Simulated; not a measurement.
Run report: C2H3AlCl2, geometry relaxation

The run: geometry relaxation of C2H3AlCl2. Method and program: RKS PBE0-D4/def2-SVP.

The input holds or restrains some coordinates. Forces given for the steps count only the free coordinates. Figures and captions count atoms from 1; the log counts them from 0 in places.

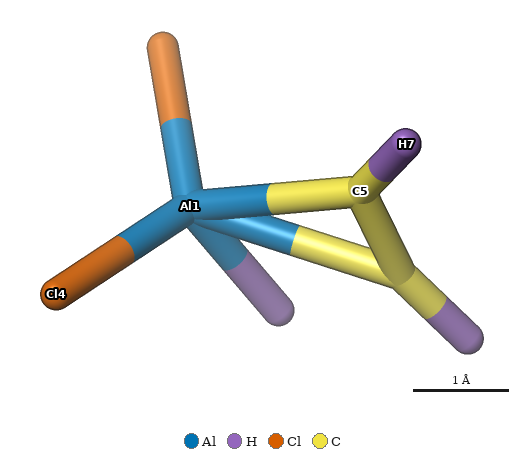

Fig. 1: The input geometry (stick view, seen at a tilt; atoms are numbered from 1 in the order of the input). Sticks mark near contacts.

The input
```yaml
crystal:
  periodic: [false, false, false]
  atoms:
    - {symbol: Al, position_ang: [-1.018000, 0.250100, -0.384400]}
    - {symbol: H, position_ang: [-0.716200, -1.135600, 0.451000]}
    - {symbol: Cl, position_ang: [-1.319800, -0.131800, -2.348200]}
    - {symbol: Cl, position_ang: [-2.068000, 1.566000, 0.737700]}
    - {symbol: C, position_ang: [1.039600, 0.473200, -0.008200]}
    - {symbol: C, position_ang: [0.936200, -0.641700, 0.580000]}
    - {symbol: H, position_ang: [1.885500, 1.113000, -0.155000]}
    - {symbol: H, position_ang: [1.260700, -1.493100, 1.127100]}
basis:
  gaussian: {orbitals: def2-SVP}
hamiltonian: {xc: pbe0, dispersion: d4}
relax: {f_tol: 0.04, max_steps: 150, escape_saddle: false, constraints: [{distance: [0, 4]}, {distance: [1, 5]}, {distance: [0, 1]}]}
```

Machine: 4 threads of Arm Neoverse V2, 23 GiB of memory available, shared host.

Launched with:
```bash
dft run in.yaml --threads 4 --pin off --events-out ev --progress --plain --max-ram 9574MiB
```

Output
```
Functional definition: PBE0
  name "PBE0"
  cite "Adamo & Barone, J. Chem. Phys. 110, 6158 (1999) doi:10.1063/1.478522"
  cite "Perdew, Burke & Ernzerhof, Phys. Rev. Lett. 77, 3865 (1996) doi:10.1103/PhysRevLett.77.3865"
  parent pbe
  parameter a = 0.25
  parameter kappa = 0.804
  parameter beta = 0.06672455060314922
  exchange = (1 - a)*pbe_x(kappa = kappa, mu = beta*pi^2/3) + a*exact_x
  correlation = pbe_c(beta = beta)
1004 factors; integrals over basis functions are off by at most 4.2e-4 eV
mean field evaluation 1: about -33736.8780 eV, gradient 3.7e1 eV
mean field evaluation 2: about -33735.2169 eV, gradient 4.3e1 eV
mean field evaluation 4: about -33740.5010 eV, gradient 3.0e0 eV
mean field evaluation 8: about -33740.5463 eV, gradient 3.6e-2 eV
mean field evaluation 16: about -33740.5463 eV, gradient 1.3e-5 eV
mean field -33740.54628691 eV, -1239.9422058802 hartree, gradient 1.3e-5 eV, S^2 0.000000; 0 other end points of the search recorded, 0 dependent functions left out
the calculation of the forces begins
reference -33740.54631463 eV, -1239.9422068991 hartree; 31, 31 occupied and 66, 66 virtual orbitals, 1004 factors
relax step   1: F+E_penalty+E_count = -33740.73948388 eV  Δ(F+E_penalty+E_count) = +0.000e0 eV  max|allowed force component| = 1.563e0 eV/Å  Δτ_max = 0.0000 Å  (26 SCF iters, accepted)
  distance Al 0 - C 4 held at 2.103573 Å   reaction = +1.6369e0 eV/Å
  distance H 1 - C 5 held at 1.729452 Å   reaction = +1.2653e0 eV/Å
  distance Al 0 - H 1 held at 1.645947 Å   reaction = +1.5967e-2 eV/Å
these checks for a lower state are left out or cut short: starts, cluster_reference, orbital_swaps, neighbouring_geometries, increment
1004 factors; integrals over basis functions are off by at most 4.3e-4 eV
mean field -33740.77824842 eV, -1239.9507303085 hartree, gradient 2.7e-5 eV, S^2 0.000000; 0 other end points of the search recorded, 0 dependent functions left out
the calculation of the forces begins
reference -33740.77827613 eV, -1239.9507313268 hartree; 31, 31 occupied and 66, 66 virtual orbitals, 1004 factors
relax step   2: F+E_penalty+E_count = -33740.96724658 eV  Δ(F+E_penalty+E_count) = -2.278e-1 eV  max|allowed force component| = 4.071e-1 eV/Å  Δτ_max = 0.1178 Å  (29 SCF iters, accepted)
  distance Al 0 - C 4 held at 2.103573 Å   reaction = +8.9778e-1 eV/Å
  distance H 1 - C 5 held at 1.729452 Å   reaction = +1.0557e0 eV/Å
  distance Al 0 - H 1 held at 1.645947 Å   reaction = -5.2133e-1 eV/Å
these checks for a lower state are left out or cut short: starts, cluster_reference, orbital_swaps, neighbouring_geometries, increment
1004 factors; integrals over basis functions are off by at most 4.3e-4 eV
mean field -33740.78789186 eV, -1239.9510846983 hartree, gradient 1.6e-5 eV, S^2 0.000000; 0 other end points of the search recorded, 0 dependent functions left out
the calculation of the forces begins
reference -33740.78791958 eV, -1239.9510857172 hartree; 31, 31 occupied and 66, 66 virtual orbitals, 1004 factors
relax step   3: F+E_penalty+E_count = -33740.97659942 eV  Δ(F+E_penalty+E_count) = -9.353e-3 eV  max|allowed force component| = 9.260e-2 eV/Å  Δτ_max = 0.0298 Å  (31 SCF iters, accepted)
  distance Al 0 - C 4 held at 2.103573 Å   reaction = +9.0777e-1 eV/Å
  distance H 1 - C 5 held at 1.729452 Å   reaction = +1.1233e0 eV/Å
  distance Al 0 - H 1 held at 1.645947 Å   reaction = -5.0583e-1 eV/Å
these checks for a lower state are left out or cut short: starts, cluster_reference, orbital_swaps, neighbouring_geometries, increment
1004 factors; integrals over basis functions are off by at most 4.3e-4 eV
mean field evaluation 32: about -33740.7689 eV, gradient 5.9e-3 eV
mean field -33740.79145297 eV, -1239.9512155668 hartree, gradient 1.7e-5 eV, S^2 0.000000; 0 other end points of the search recorded, 0 dependent functions left out
the calculation of the forces begins
reference -33740.79148070 eV, -1239.9512165860 hartree; 31, 31 occupied and 66, 66 virtual orbitals, 1004 factors
relax step   4: F+E_penalty+E_count = -33740.98055580 eV  Δ(F+E_penalty+E_count) = -3.956e-3 eV  max|allowed force component| = 6.052e-2 eV/Å  Δτ_max = 0.0234 Å  (30 SCF iters, accepted)
  distance Al 0 - C 4 held at 2.103573 Å   reaction = +9.3903e-1 eV/Å
  distance H 1 - C 5 held at 1.729452 Å   reaction = +1.0441e0 eV/Å
  distance Al 0 - H 1 held at 1.645947 Å   reaction = -4.8254e-1 eV/Å
these checks for a lower state are left out or cut short: starts, cluster_reference, orbital_swaps, neighbouring_geometries, increment
1004 factors; integrals over basis functions are off by at most 4.3e-4 eV
mean field -33740.79202728 eV, -1239.9512366723 hartree, gradient 7.6e-6 eV, S^2 0.000000; 0 other end points of the search recorded, 0 dependent functions left out
the calculation of the forces begins
reference -33740.79205497 eV, -1239.9512376900 hartree; 31, 31 occupied and 66, 66 virtual orbitals, 1004 factors
relax step   5: F+E_penalty+E_count = -33740.98121079 eV  Δ(F+E_penalty+E_count) = -6.550e-4 eV  max|allowed force component| = 1.175e-1 eV/Å  Δτ_max = 0.0214 Å  (26 SCF iters, accepted)
  distance Al 0 - C 4 held at 2.103573 Å   reaction = +9.6758e-1 eV/Å
  distance H 1 - C 5 held at 1.729452 Å   reaction = +9.8706e-1 eV/Å
  distance Al 0 - H 1 held at 1.645947 Å   reaction = -4.4602e-1 eV/Å
these checks for a lower state are left out or cut short: starts, cluster_reference, orbital_swaps, neighbouring_geometries, increment
1004 factors; integrals over basis functions are off by at most 4.3e-4 eV
mean field -33740.79210909 eV, -1239.9512396787 hartree, gradient 7.9e-6 eV, S^2 0.000000; 0 other end points of the search recorded, 0 dependent functions left out
the calculation of the forces begins
reference -33740.79213677 eV, -1239.9512406960 hartree; 31, 31 occupied and 66, 66 virtual orbitals, 1004 factors
relax step   6: F+E_penalty+E_count = -33740.98147673 eV  Δ(F+E_penalty+E_count) = -2.659e-4 eV  max|allowed force component| = 6.127e-2 eV/Å  Δτ_max = 0.0092 Å  (26 SCF iters, accepted)
  distance Al 0 - C 4 held at 2.103573 Å   reaction = +9.1982e-1 eV/Å
  distance H 1 - C 5 held at 1.729452 Å   reaction = +9.6742e-1 eV/Å
  distance Al 0 - H 1 held at 1.645947 Å   reaction = -4.2650e-1 eV/Å
these checks for a lower state are left out or cut short: starts, cluster_reference, orbital_swaps, neighbouring_geometries, increment
1004 factors; integrals over basis functions are off by at most 4.3e-4 eV
mean field -33740.79220379 eV, -1239.9512431589 hartree, gradient 8.6e-6 eV, S^2 0.000000; 0 other end points of the search recorded, 0 dependent functions left out
the calculation of the forces begins
reference -33740.79223148 eV, -1239.9512441765 hartree; 31, 31 occupied and 66, 66 virtual orbitals, 1004 factors
relax step   7: F+E_penalty+E_count = -33740.98152824 eV  Δ(F+E_penalty+E_count) = -5.151e-5 eV  max|allowed force component| = 1.259e-2 eV/Å  Δτ_max = 0.0019 Å  (26 SCF iters, accepted)
  distance Al 0 - C 4 held at 2.103573 Å   reaction = +9.3030e-1 eV/Å
  distance H 1 - C 5 held at 1.729452 Å   reaction = +9.6006e-1 eV/Å
  distance Al 0 - H 1 held at 1.645947 Å   reaction = -4.3555e-1 eV/Å
1004 factors; integrals over basis functions are off by at most 4.3e-4 eV
mean field evaluation 64: about -33740.7921 eV, gradient 1.3e-1 eV
```

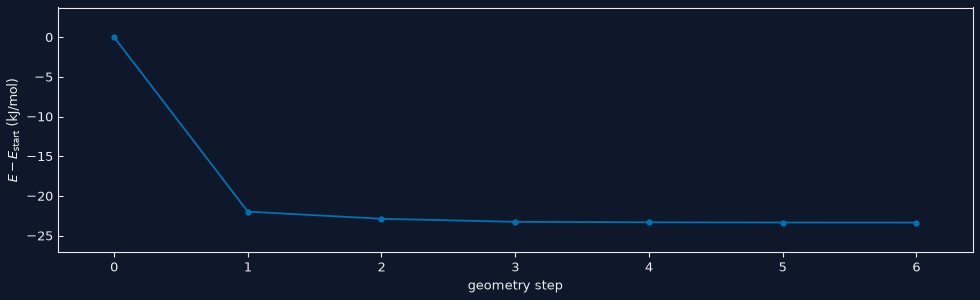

Fig. 2: Progress of the restrained relaxation, step by step (the first geometry is step 0 here and step 1 in the log).

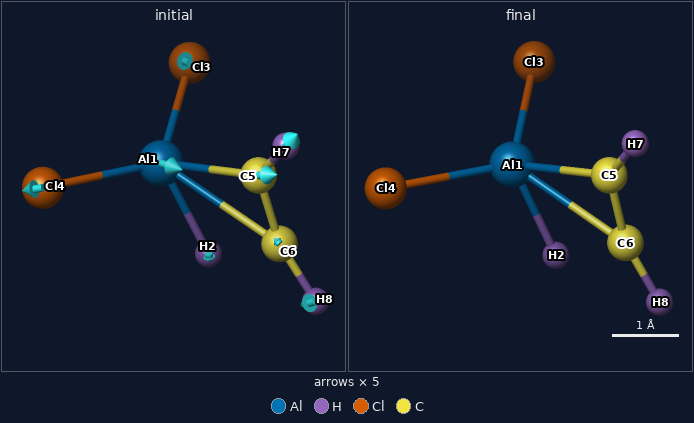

Fig. 3: Before (left) and after (right) the restrained relaxation, at one scale (ball-and-stick view, seen at a tilt). The teal arrows give the displacements, magnified 5 times. After 6 geometry steps the energy has fallen by 23.4 kJ/mol. The largest force component goes from 1.6 to 0.013 eV/Å. H7 moves most after the best rigid fit: 0.093 Å. By element the largest moves are H 0.093 Å, Al 0.088 Å, C 0.087 Å, Cl 0.078 Å. Among the contacts that change: Al1–C6 2.355 → 2.250 Å, Al1–Cl3 2.023 → 2.106 Å, C6–H8 1.063 → 1.086 Å, C5–H7 1.071 → 1.088 Å. Among the angles that change: C6–C5–H7 130.9° → 137.7°, Cl3–Al1–Cl4 125.7° → 119.9°, Al1–C5–C6 84.8° → 79.5°. (Atoms are counted from 1 in the order of the input.)

```
mean field -33740.79220379 eV, -1239.9512431589 hartree, gradient 8.6e-6 eV, S^2 0.000000; 1 other end points of the search recorded, 0 dependent functions left out
the calculation of the forces begins
reference -33740.79223148 eV, -1239.9512441765 hartree; 31, 31 occupied and 66, 66 virtual orbitals, 1004 factors
Total energy: -33740.98155593 eV, -1239.9582017216 hartree
Atom 0 at    -0.933359     0.245251    -0.361167 Å, force     0.851445     0.482799    -0.058858 eV/Å
Atom 1 at    -0.721549    -1.162578     0.464845 Å, force     0.970720    -0.074223     0.275319 eV/Å
Atom 2 at    -1.387733    -0.155166    -2.377877 Å, force    -0.000025    -0.001293    -0.000654 eV/Å
Atom 3 at    -2.145228     1.564233     0.745948 Å, force    -0.000032    -0.000886     0.001299 eV/Å
Atom 4 at     1.123894     0.491949     0.001969 Å, force    -0.911885    -0.121688    -0.153584 eV/Å
Atom 5 at     0.920179    -0.628767     0.568672 Å, force    -0.910970    -0.284619    -0.062409 eV/Å
Atom 6 at     1.958795     1.168082    -0.167031 Å, force     0.001919     0.000763    -0.000982 eV/Å
Atom 7 at     1.185001    -1.522903     1.124640 Å, force    -0.001171    -0.000852    -0.000132 eV/Å
Dipole moment:     0.777653    -0.301585     0.354583 e Å
```

Trajectory as extended XYZ (Å, eV, eV/Å), 7 frames, from step=1 to step=7
```
8
Properties=species:S:1:pos:R:3:forces:R:3 step=1 energy=-33740.73948
Al   -1.0180    0.2501   -0.3844    2.4962  -0.3667   0.8056
H    -0.7162   -1.1356    0.4510    0.8947  -0.4804   0.4813
Cl   -1.3198   -0.1318   -2.3482   -0.4187  -0.3049  -1.5628
Cl   -2.0680    1.5660    0.7377   -0.9996   1.0124   0.8310
C     1.0396    0.4732   -0.0082   -0.7169   0.3137  -0.3465
C     0.9362   -0.6417    0.5800   -1.8536   0.1112  -0.5105
H     1.8855    1.1130   -0.1550    0.5286   0.5391  -0.1684
H     1.2607   -1.4931    1.1271    0.0692  -0.8246   0.4703
8
Properties=species:S:1:pos:R:3:forces:R:3 step=2 energy=-33740.96725
Al   -0.9421    0.2426   -0.3619    0.7534   0.6835  -0.1934
H    -0.7164   -1.1622    0.4656    1.0235   0.0162   0.2394
Cl   -1.3874   -0.1783   -2.3869   -0.0018   0.0415   0.1697
Cl   -2.1528    1.5582    0.7694    0.0668  -0.1145  -0.1137
C     1.1142    0.5182   -0.0149   -0.9095  -0.5247   0.0680
C     0.9191   -0.6075    0.5570   -1.0261  -0.2771  -0.0963
H     2.0001    1.1356   -0.1397   -0.0304   0.1561  -0.0932
H     1.1654   -1.5066    1.1114    0.1240   0.0190   0.0196
8
Properties=species:S:1:pos:R:3:forces:R:3 step=3 energy=-33740.97660
Al   -0.9406    0.2509   -0.3661    0.8937   0.5718  -0.0979
H    -0.7129   -1.1534    0.4617    1.0514  -0.0912   0.3051
Cl   -1.4093   -0.1608   -2.3804    0.0150   0.0016   0.0548
Cl   -2.1670    1.5583    0.7444    0.0335  -0.0405  -0.0217
C     1.1165    0.5037   -0.0064   -0.8088  -0.1943  -0.0892
C     0.9290   -0.6203    0.5665   -1.1590  -0.3254  -0.1019
H     1.9924    1.1367   -0.1421   -0.0642   0.0694  -0.0538
H     1.1918   -1.5149    1.1224    0.0384   0.0086   0.0046
8
Properties=species:S:1:pos:R:3:forces:R:3 step=4 energy=-33740.98056
Al   -0.9345    0.2531   -0.3658    0.8838   0.5249  -0.0744
H    -0.7251   -1.1554    0.4598    1.0689  -0.0919   0.3098
Cl   -1.3980   -0.1629   -2.3774    0.0013   0.0055   0.0040
Cl   -2.1560    1.5569    0.7488    0.0037   0.0001  -0.0058
C     1.1229    0.4965   -0.0009   -0.8920  -0.0856  -0.1691
C     0.9176   -0.6251    0.5664   -0.9760  -0.3190  -0.0613
H     1.9794    1.1521   -0.1538   -0.0605  -0.0041  -0.0125
H     1.1938   -1.5151    1.1230   -0.0292  -0.0298   0.0094
8
Properties=species:S:1:pos:R:3:forces:R:3 step=5 energy=-33740.98121
Al   -0.9314    0.2522   -0.3646    0.8701   0.4768  -0.0513
H    -0.7229   -1.1564    0.4609    1.0145  -0.0877   0.2942
Cl   -1.3911   -0.1622   -2.3774    0.0014   0.0110   0.0017
Cl   -2.1496    1.5586    0.7507    0.0040   0.0050  -0.0092
C     1.1260    0.4941    0.0012   -0.9642  -0.2241  -0.1105
C     0.9204   -0.6282    0.5688   -0.9528  -0.1839  -0.1298
H     1.9656    1.1648   -0.1642    0.0181   0.0094  -0.0008
H     1.1830   -1.5228    1.1247    0.0087  -0.0066   0.0057
8
Properties=species:S:1:pos:R:3:forces:R:3 step=6 energy=-33740.98148
Al   -0.9329    0.2448   -0.3608    0.8452   0.4726  -0.0548
H    -0.7209   -1.1631    0.4650    0.9568  -0.0691   0.2706
Cl   -1.3874   -0.1545   -2.3774    0.0007  -0.0020  -0.0067
Cl   -2.1448    1.5637    0.7457   -0.0024   0.0044   0.0051
C     1.1244    0.4916    0.0025   -0.8998  -0.0567  -0.1885
C     0.9204   -0.6279    0.5688   -0.9177  -0.3606  -0.0249
H     1.9580    1.1682   -0.1681    0.0114   0.0112  -0.0024
H     1.1831   -1.5227    1.1244    0.0058   0.0002   0.0017
8
Properties=species:S:1:pos:R:3:forces:R:3 step=7 energy=-33740.98153
Al   -0.9334    0.2453   -0.3612    0.8514   0.4828  -0.0589
H    -0.7215   -1.1626    0.4648    0.9707  -0.0742   0.2753
Cl   -1.3877   -0.1552   -2.3779    0.0000  -0.0013  -0.0007
Cl   -2.1452    1.5642    0.7459    0.0000  -0.0009   0.0013
C     1.1239    0.4919    0.0020   -0.9119  -0.1217  -0.1536
C     0.9202   -0.6288    0.5687   -0.9110  -0.2846  -0.0624
H     1.9588    1.1681   -0.1670    0.0019   0.0008  -0.0010
H     1.1850   -1.5229    1.1246   -0.0012  -0.0009  -0.0001
```

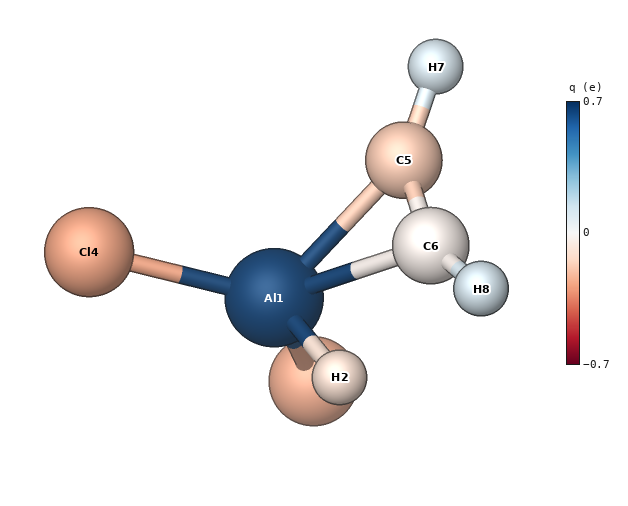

Fig. 4: Mulliken charges, as the colour of each atom (ball-and-stick view, seen at a tilt; atoms are numbered from 1 in the order of the input). By element: Al +0.67, H −0.10 to +0.11, Cl −0.28 and C −0.18 to −0.03 e.

Key numbers

| quantity | value |
| --- | --- |
| outcome | converged under the restraints of the input |
| total energy | −33740.9816 eV |
| mean-field energy | −33740.7922 eV |
| dispersion energy | −0.1893 eV |
| SCF solution under orbital rotations | stable |
| largest force (length of the vector) at the end, held atoms and coordinates included | 1.012 eV/Å |
| dipole moment | 4.35 D |
| wall time | 11 s (CPU time 39 s) |
| peak memory | 0.21 GiB |
